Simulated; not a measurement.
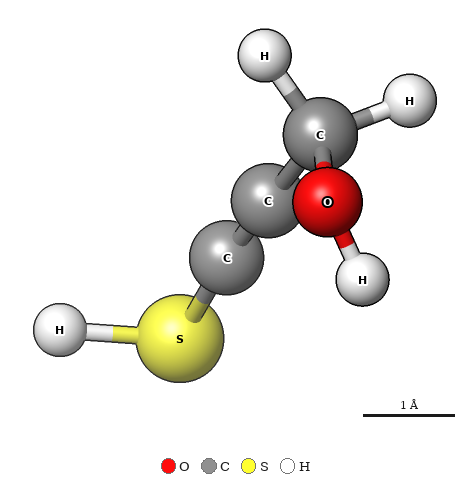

The starting structure (ball-and-stick view, seen at a tilt).

## Molecular dynamics of C3H4OS (part 1 of 3)

The run: molecular dynamics of C3H4OS, SMILES OCC#CS. Method and program: RKS revPBE-d3bjatm/def2-SVP.

The geometry comes from this level: PBE0-D4/def2-TZVP. Figures and captions count atoms from 1; the log counts them from 0 in places.

## The program's output
```
Functional definition: revPBE
  name "revPBE"
  cite "Zhang & Yang, Phys. Rev. Lett. 80, 890 (1998) doi:10.1103/PhysRevLett.80.890"
  cite "Perdew, Burke & Ernzerhof, Phys. Rev. Lett. 77, 3865 (1996) doi:10.1103/PhysRevLett.77.3865"
  parameter kappa = 1.245
  parameter beta = 0.06672455060314922
  exchange = pbe_x(kappa = kappa, mu = beta*pi^2/3)
  correlation = pbe_c(beta = beta)
1054 factors; their error is unknown
mean field evaluation 1: about -16035.5494 eV, gradient 6.3e1 eV
mean field evaluation 2: about -15939.4546 eV, gradient 1.6e2 eV
mean field evaluation 4: about -16044.6648 eV, gradient 1.8e1 eV
mean field evaluation 8: about -16045.5191 eV, gradient 1.6e-1 eV
mean field evaluation 16: about -16045.4713 eV, gradient 6.7e-4 eV
mean field -16045.47133353 eV, -589.6601954961 hartree, gradient 6.4e-5 eV, S^2 0.000000; 0 other end points of the search recorded, 0 dependent functions left out
the calculation of the forces begins
reference -16045.47137005 eV, -589.6601968383 hartree; 23, 23 occupied and 71, 71 virtual orbitals, 1054 factors
md step     0: t =     0.00 fs  T =   300.0 K  F+E_penalty+E_count = -16045.90876837 eV  E_kin = 0.271446 eV  conserved = -16045.63732237 eV  (28 SCF iters)
these checks for a lower state are left out or cut short: starts, cluster_reference, orbital_swaps, neighbouring_geometries, increment
1054 factors; their error is unknown
mean field -16045.37444064 eV, -589.6566347483 hartree, gradient 2.2e-5 eV, S^2 0.000000; 0 other end points of the search recorded, 0 dependent functions left out
the calculation of the forces begins
reference -16045.37447669 eV, -589.6566360728 hartree; 23, 23 occupied and 71, 71 virtual orbitals, 1054 factors
md step     1: t =     1.00 fs  T =   207.8 K  F+E_penalty+E_count = -16045.81247064 eV  E_kin = 0.188003 eV  conserved = -16045.62446925 eV  (29 SCF iters, 3 dispersion substeps)
[... from here on the SCF iterations and repeated set-up lines of each step are left out, up to the last step ...]
md step     2: t =     2.00 fs  T =   175.9 K  F+E_penalty+E_count = -16045.77617173 eV  E_kin = 0.159195 eV  conserved = -16045.61698893 eV  (31 SCF iters, 3 dispersion substeps)
md step     3: t =     3.00 fs  T =   277.8 K  F+E_penalty+E_count = -16045.88701128 eV  E_kin = 0.251389 eV  conserved = -16045.63566291 eV  (31 SCF iters, 3 dispersion substeps)
md step     4: t =     4.00 fs  T =   297.6 K  F+E_penalty+E_count = -16045.90381711 eV  E_kin = 0.269308 eV  conserved = -16045.63459060 eV  (30 SCF iters, 3 dispersion substeps)
md step     5: t =     5.00 fs  T =   200.0 K  F+E_penalty+E_count = -16045.80572342 eV  E_kin = 0.180933 eV  conserved = -16045.62490954 eV  (30 SCF iters, 3 dispersion substeps)
md step     6: t =     6.00 fs  T =   117.9 K  F+E_penalty+E_count = -16045.72653149 eV  E_kin = 0.106645 eV  conserved = -16045.62003915 eV  (31 SCF iters, 3 dispersion substeps)
md step     7: t =     7.00 fs  T =   134.8 K  F+E_penalty+E_count = -16045.74334381 eV  E_kin = 0.122003 eV  conserved = -16045.62153303 eV  (31 SCF iters, 3 dispersion substeps)
md step     8: t =     8.00 fs  T =   224.2 K  F+E_penalty+E_count = -16045.83187504 eV  E_kin = 0.202901 eV  conserved = -16045.62924077 eV  (31 SCF iters, 3 dispersion substeps)
md step     9: t =     9.00 fs  T =   265.8 K  F+E_penalty+E_count = -16045.87693821 eV  E_kin = 0.240473 eV  conserved = -16045.63684423 eV  (30 SCF iters, 3 dispersion substeps)
md step    10: t =    10.00 fs  T =   189.8 K  F+E_penalty+E_count = -16045.79626196 eV  E_kin = 0.171713 eV  conserved = -16045.62503880 eV  (30 SCF iters, 3 dispersion substeps)
md step    11: t =    11.00 fs  T =   169.9 K  F+E_penalty+E_count = -16045.76974236 eV  E_kin = 0.153687 eV  conserved = -16045.61664407 eV  (31 SCF iters, 3 dispersion substeps)
md step    12: t =    12.00 fs  T =   287.3 K  F+E_penalty+E_count = -16045.89476059 eV  E_kin = 0.259917 eV  conserved = -16045.63557441 eV  (30 SCF iters, 3 dispersion substeps)
md step    13: t =    13.00 fs  T =   324.7 K  F+E_penalty+E_count = -16045.92814563 eV  E_kin = 0.293836 eV  conserved = -16045.63523480 eV  (30 SCF iters, 3 dispersion substeps)
md step    14: t =    14.00 fs  T =   236.9 K  F+E_penalty+E_count = -16045.83866438 eV  E_kin = 0.214367 eV  conserved = -16045.62539901 eV  (31 SCF iters, 3 dispersion substeps)
md step    15: t =    15.00 fs  T =   157.3 K  F+E_penalty+E_count = -16045.76142048 eV  E_kin = 0.142362 eV  conserved = -16045.62029217 eV  (30 SCF iters, 3 dispersion substeps)
md step    16: t =    16.00 fs  T =   173.2 K  F+E_penalty+E_count = -16045.77712873 eV  E_kin = 0.156714 eV  conserved = -16045.62177209 eV  (30 SCF iters, 3 dispersion substeps)
md step    17: t =    17.00 fs  T =   257.9 K  F+E_penalty+E_count = -16045.86156041 eV  E_kin = 0.233324 eV  conserved = -16045.62977136 eV  (31 SCF iters, 3 dispersion substeps)
md step    18: t =    18.00 fs  T =   285.3 K  F+E_penalty+E_count = -16045.89430385 eV  E_kin = 0.258159 eV  conserved = -16045.63791078 eV  (29 SCF iters, 3 dispersion substeps)
md step    19: t =    19.00 fs  T =   178.4 K  F+E_penalty+E_count = -16045.78527225 eV  E_kin = 0.161393 eV  conserved = -16045.62584661 eV  (31 SCF iters, 3 dispersion substeps)
md step    20: t =    20.00 fs  T =   115.6 K  F+E_penalty+E_count = -16045.71886409 eV  E_kin = 0.104597 eV  conserved = -16045.61637292 eV  (31 SCF iters, 3 dispersion substeps)
md step    21: t =    21.00 fs  T =   194.5 K  F+E_penalty+E_count = -16045.80819181 eV  E_kin = 0.176025 eV  conserved = -16045.63443568 eV  (30 SCF iters, 3 dispersion substeps)
md step    22: t =    22.00 fs  T =   213.9 K  F+E_penalty+E_count = -16045.82423782 eV  E_kin = 0.193544 eV  conserved = -16045.63319067 eV  (30 SCF iters, 3 dispersion substeps)
md step    23: t =    23.00 fs  T =   139.7 K  F+E_penalty+E_count = -16045.74760153 eV  E_kin = 0.126394 eV  conserved = -16045.62391263 eV  (30 SCF iters, 3 dispersion substeps)
md step    24: t =    24.00 fs  T =    96.3 K  F+E_penalty+E_count = -16045.70481843 eV  E_kin = 0.087124 eV  conserved = -16045.62054928 eV  (31 SCF iters, 3 dispersion substeps)
md step    25: t =    25.00 fs  T =   143.9 K  F+E_penalty+E_count = -16045.75055959 eV  E_kin = 0.130228 eV  conserved = -16045.62335447 eV  (32 SCF iters, 3 dispersion substeps)
md step    26: t =    26.00 fs  T =   235.4 K  F+E_penalty+E_count = -16045.84067780 eV  E_kin = 0.212953 eV  conserved = -16045.63103093 eV  (32 SCF iters, 3 dispersion substeps)
md step    27: t =    27.00 fs  T =   250.3 K  F+E_penalty+E_count = -16045.85997651 eV  E_kin = 0.226477 eV  conserved = -16045.63717938 eV  (32 SCF iters, 3 dispersion substeps)
md step    28: t =    28.00 fs  T =   141.6 K  F+E_penalty+E_count = -16045.74764774 eV  E_kin = 0.128086 eV  conserved = -16045.62354990 eV  (32 SCF iters, 3 dispersion substeps)
md step    29: t =    29.00 fs  T =   104.6 K  F+E_penalty+E_count = -16045.70639949 eV  E_kin = 0.094655 eV  conserved = -16045.61593865 eV  (32 SCF iters, 3 dispersion substeps)
md step    30: t =    30.00 fs  T =   215.7 K  F+E_penalty+E_count = -16045.82578725 eV  E_kin = 0.195205 eV  conserved = -16045.63506378 eV  (31 SCF iters, 3 dispersion substeps)
md step    31: t =    31.00 fs  T =   251.8 K  F+E_penalty+E_count = -16045.85763176 eV  E_kin = 0.227790 eV  conserved = -16045.63475618 eV  (30 SCF iters, 3 dispersion substeps)
md step    32: t =    32.00 fs  T =   165.9 K  F+E_penalty+E_count = -16045.76999969 eV  E_kin = 0.150109 eV  conserved = -16045.62520004 eV  (32 SCF iters, 3 dispersion substeps)
md step    33: t =    33.00 fs  T =    89.5 K  F+E_penalty+E_count = -16045.69516351 eV  E_kin = 0.080996 eV  conserved = -16045.61972816 eV  (32 SCF iters, 3 dispersion substeps)
md step    34: t =    34.00 fs  T =   114.7 K  F+E_penalty+E_count = -16045.71894230 eV  E_kin = 0.103742 eV  conserved = -16045.62097685 eV  (32 SCF iters, 3 dispersion substeps)
md step    35: t =    35.00 fs  T =   217.5 K  F+E_penalty+E_count = -16045.82012137 eV  E_kin = 0.196774 eV  conserved = -16045.62949260 eV  (32 SCF iters, 3 dispersion substeps)
md step    36: t =    36.00 fs  T =   265.7 K  F+E_penalty+E_count = -16045.87152945 eV  E_kin = 0.240430 eV  conserved = -16045.63779561 eV  (30 SCF iters, 3 dispersion substeps)
md step    37: t =    37.00 fs  T =   179.2 K  F+E_penalty+E_count = -16045.78029680 eV  E_kin = 0.162164 eV  conserved = -16045.62534506 eV  (30 SCF iters, 3 dispersion substeps)
md step    38: t =    38.00 fs  T =   136.7 K  F+E_penalty+E_count = -16045.73249322 eV  E_kin = 0.123649 eV  conserved = -16045.61643456 eV  (32 SCF iters, 3 dispersion substeps)
md step    39: t =    39.00 fs  T =   231.0 K  F+E_penalty+E_count = -16045.83501492 eV  E_kin = 0.208986 eV  conserved = -16045.63407789 eV  (32 SCF iters, 3 dispersion substeps)
md step    40: t =    40.00 fs  T =   264.2 K  F+E_penalty+E_count = -16045.86347469 eV  E_kin = 0.239095 eV  conserved = -16045.63305950 eV  (31 SCF iters, 3 dispersion substeps)
md step    41: t =    41.00 fs  T =   199.9 K  F+E_penalty+E_count = -16045.79608541 eV  E_kin = 0.180842 eV  conserved = -16045.62452323 eV  (31 SCF iters, 3 dispersion substeps)
md step    42: t =    42.00 fs  T =   151.9 K  F+E_penalty+E_count = -16045.74898921 eV  E_kin = 0.137468 eV  conserved = -16045.62126821 eV  (31 SCF iters, 3 dispersion substeps)
md step    43: t =    43.00 fs  T =   180.0 K  F+E_penalty+E_count = -16045.77583804 eV  E_kin = 0.162871 eV  conserved = -16045.62317055 eV  (31 SCF iters, 3 dispersion substeps)
md step    44: t =    44.00 fs  T =   251.4 K  F+E_penalty+E_count = -16045.84645332 eV  E_kin = 0.227514 eV  conserved = -16045.62975363 eV  (31 SCF iters, 3 dispersion substeps)
md step    45: t =    45.00 fs  T =   260.9 K  F+E_penalty+E_count = -16045.86098007 eV  E_kin = 0.236082 eV  conserved = -16045.63644919 eV  (31 SCF iters, 3 dispersion substeps)
md step    46: t =    46.00 fs  T =   154.4 K  F+E_penalty+E_count = -16045.75142068 eV  E_kin = 0.139666 eV  conserved = -16045.62391120 eV  (32 SCF iters, 3 dispersion substeps)
md step    47: t =    47.00 fs  T =   119.6 K  F+E_penalty+E_count = -16045.71071813 eV  E_kin = 0.108205 eV  conserved = -16045.61508252 eV  (30 SCF iters, 3 dispersion substeps)
md step    48: t =    48.00 fs  T =   240.3 K  F+E_penalty+E_count = -16045.83978456 eV  E_kin = 0.217408 eV  conserved = -16045.63550918 eV  (30 SCF iters, 3 dispersion substeps)
md step    49: t =    49.00 fs  T =   281.4 K  F+E_penalty+E_count = -16045.87551737 eV  E_kin = 0.254634 eV  conserved = -16045.63484463 eV  (32 SCF iters, 3 dispersion substeps)
these checks for a lower state are left out or cut short: starts, cluster_reference, orbital_swaps, neighbouring_geometries, increment
1054 factors; their error is unknown
mean field -16045.35525100 eV, -589.6559295418 hartree, gradient 8.2e-6 eV, S^2 0.000000; 0 other end points of the search recorded, 0 dependent functions left out
the calculation of the forces begins
reference -16045.35528882 eV, -589.6559309319 hartree; 23, 23 occupied and 71, 71 virtual orbitals, 1054 factors
1054 factors; their error is unknown
mean field evaluation 416: about -16036.9963 eV, gradient 5.3e1 eV
mean field -16045.35525100 eV, -589.6559295418 hartree, gradient 8.5e-6 eV, S^2 0.000000; 1 other end points of the search recorded, 0 dependent functions left out
the calculation of the forces begins
reference -16045.35528882 eV, -589.6559309319 hartree; 23, 23 occupied and 71, 71 virtual orbitals, 1054 factors
md step    50: t =    50.00 fs  T =   194.8 K  F+E_penalty+E_count = -16045.78613618 eV  E_kin = 0.176257 eV  conserved = -16045.62460587 eV  (29 SCF iters, 3 dispersion substeps)
```

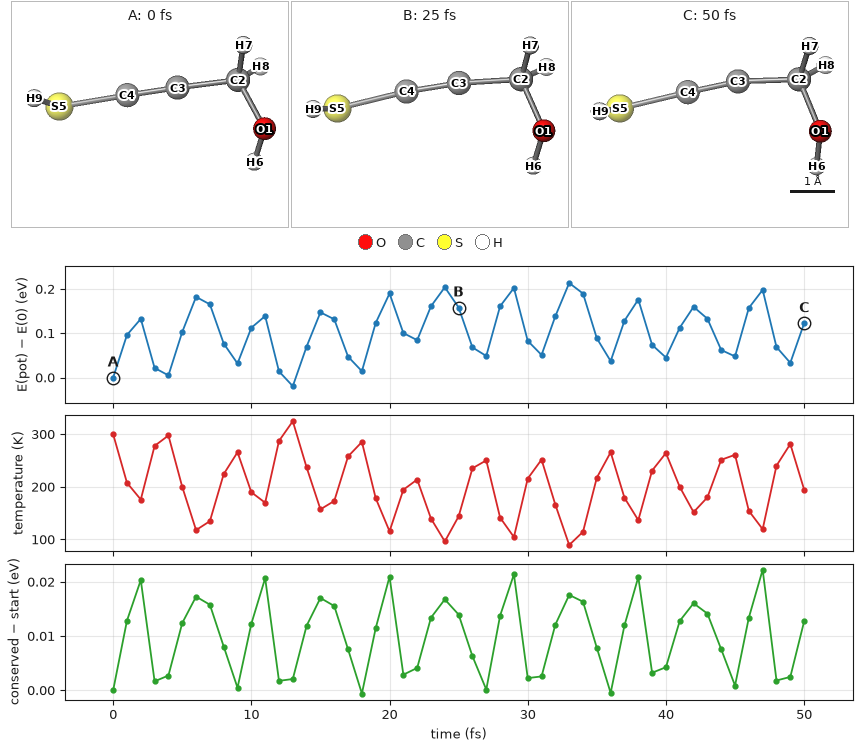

Frames of the molecular dynamics (ball-and-stick, seen on its broad side) above the curves, on which the letters mark them. The trajectory kept here has 51 frames over 50 fs. The temperature starts at 300 K, ranges from 90 to 325 K and averages 194 K over the second half. The potential energy ends 0.123 eV above its first value. The conserved quantity stays within 0.023 eV. After an unweighted best fit of the last frame on the first, the root-mean-square displacement is 0.14 Å.

```
Total energy: -16045.78617400 eV, -589.6717656701 hartree
Atom 0 at    -0.802559    -1.920549    -0.149577 Å, force    -1.541857     0.568107    -1.581082 eV/Å
Atom 1 at     0.458014    -1.241046    -0.279051 Å, force     0.257109    -1.095328    -0.171509 eV/Å
Atom 2 at     0.380049     0.198295    -0.055140 Å, force     0.055190     0.038703    -0.116605 eV/Å
Atom 3 at     0.112757     1.395633     0.068295 Å, force     0.083826    -0.768396     0.015681 eV/Å
Atom 4 at    -0.291720     3.001491     0.257929 Å, force    -0.168769     0.780920     0.288181 eV/Å
Atom 5 at    -1.493731    -1.580508    -0.851903 Å, force     1.954418    -0.512788     1.577891 eV/Å
Atom 6 at     1.093586    -1.779825     0.496325 Å, force    -0.253154     0.628212    -0.435448 eV/Å
Atom 7 at     0.986396    -1.460492    -1.275692 Å, force    -0.439243     0.279146     0.624644 eV/Å
Atom 8 at    -0.618439     2.934273     1.596195 Å, force     0.052480     0.081425    -0.201753 eV/Å
Dipole moment:    -0.064375     0.122563    -0.036433 e Å
```

## Trajectory as extended XYZ (Å, eV, eV/Å), 51 frames, from step=0 to step=50
```
9
Properties=species:S:1:pos:R:3:forces:R:3 step=0 time_fs=0.0 energy=-16045.90877 temperature=300.0
O    -0.7282   -2.0010   -0.1943   -0.0091  -0.7629   0.5204
C     0.4455   -1.2195   -0.2687   -0.4360   0.0803  -0.0517
C     0.2318    0.1995   -0.0405    0.4799  -1.9269  -0.2570
C     0.0277    1.3769    0.1334   -0.3417   1.8427   0.2824
S    -0.2491    3.0257    0.2419   -0.0834   0.5933  -0.4708
H    -1.4047   -1.5713   -0.7247   -0.4198   0.3590  -0.4125
H     1.1247   -1.6172    0.4903    0.4324  -0.2186   0.3888
H     0.9466   -1.3424   -1.2398    0.4078  -0.0360  -0.5457
H    -0.3058    3.1030    1.5853   -0.0300   0.0691   0.5459
9
Properties=species:S:1:pos:R:3:forces:R:3 step=1 time_fs=1.0 energy=-16045.81247 temperature=207.8
O    -0.7333   -2.0007   -0.1939    2.1692  -1.9228   2.0425
C     0.4425   -1.2201   -0.2709   -0.1650  -0.0463  -0.3065
C     0.2372    0.1972   -0.0419    0.3562  -1.6177  -0.3097
C     0.0326    1.3764    0.1337   -0.3280   1.7071   0.2519
S    -0.2509    3.0270    0.2426   -0.0465   0.4801  -0.7320
H    -1.3637   -1.5778   -0.7025   -2.5576   1.6444  -2.0383
H     1.1245   -1.5982    0.4894    0.4838  -0.3532   0.5108
H     0.9685   -1.3535   -1.2420    0.1326   0.0133  -0.2354
H    -0.3166    3.0958    1.5759   -0.0446   0.0951   0.8166
9
Properties=species:S:1:pos:R:3:forces:R:3 step=2 time_fs=2.0 energy=-16045.77617 temperature=175.9
O    -0.7371   -2.0015   -0.1922    2.7388  -2.1652   2.3698
C     0.4393   -1.2207   -0.2733    0.3100  -0.2702  -0.4332
C     0.2429    0.1937   -0.0436    0.1923  -1.0089  -0.3100
C     0.0373    1.3772    0.1342   -0.2639   1.2784   0.1752
S    -0.2528    3.0285    0.2431   -0.0212   0.4033  -0.7729
H    -1.3472   -1.5685   -0.6998   -3.1071   1.9758  -2.4537
H     1.1289   -1.5826    0.4934    0.3686  -0.3954   0.4423
H     0.9917   -1.3645   -1.2466   -0.1652   0.0704   0.1115
H    -0.3279    3.0894    1.5743   -0.0524   0.1118   0.8711
9
Properties=species:S:1:pos:R:3:forces:R:3 step=3 time_fs=3.0 energy=-16045.88701 temperature=277.8
O    -0.7392   -2.0036   -0.1891    1.1260  -0.9283   0.9280
C     0.4364   -1.2215   -0.2761    0.8626  -0.5244  -0.3734
C     0.2487    0.1893   -0.0454    0.0170  -0.2237  -0.2684
C     0.0418    1.3790    0.1348   -0.1688   0.6695   0.0675
S    -0.2546    3.0300    0.2434   -0.0128   0.3534  -0.5730
H    -1.3604   -1.5403   -0.7206   -1.4868   0.7809  -1.0737
H     1.1369   -1.5709    0.5017    0.1257  -0.3670   0.2246
H     1.0133   -1.3748   -1.2500   -0.4156   0.1193   0.3808
H    -0.3397    3.0842    1.5811   -0.0473   0.1202   0.6876
9
Properties=species:S:1:pos:R:3:forces:R:3 step=4 time_fs=4.0 energy=-16045.90382 temperature=297.6
O    -0.7407   -2.0063   -0.1855   -0.6711   0.5033  -0.7071
C     0.4341   -1.2228   -0.2792    1.3360  -0.7520  -0.1608
C     0.2546    0.1847   -0.0476   -0.1486   0.5894  -0.2032
C     0.0461    1.3814    0.1355   -0.0655   0.0140  -0.0504
S    -0.2564    3.0317    0.2434   -0.0198   0.3146  -0.2052
H    -1.3879   -1.5046   -0.7516    0.3363  -0.6276   0.5204
H     1.1461   -1.5626    0.5121   -0.1578  -0.3113  -0.0452
H     1.0310   -1.3840   -1.2498   -0.5810   0.1461   0.5158
H    -0.3519    3.0801    1.5944   -0.0284   0.1236   0.3357
9
Properties=species:S:1:pos:R:3:forces:R:3 step=5 time_fs=5.0 energy=-16045.80572 temperature=200.0
O    -0.7426   -2.0087   -0.1822   -1.6520   1.3763  -1.6751
C     0.4329   -1.2247   -0.2824    1.6238  -0.9087   0.1470
C     0.2604    0.1806   -0.0498   -0.2882   1.2959  -0.1349
C     0.0504    1.3838    0.1362    0.0253  -0.5678  -0.1583
S    -0.2583    3.0335    0.2435   -0.0353   0.2722   0.2123
H    -1.4121   -1.4750   -0.7777    1.3686  -1.4720   1.4550
H     1.1538   -1.5573    0.5220   -0.3969  -0.2631  -0.2760
H     1.0431   -1.3918   -1.2447   -0.6450   0.1425   0.4993
H    -0.3645    3.0772    1.6110   -0.0003   0.1246  -0.0693
```

Timing: the run behind this (9 atoms in its input) took 68 s on 2 threads of Arm Neoverse V1. Command: `dft run in.yaml --threads 2 --pin off --events-out ev --progress --plain --max-ram 4352MiB`. The host was shared with other jobs. The program was a development build.
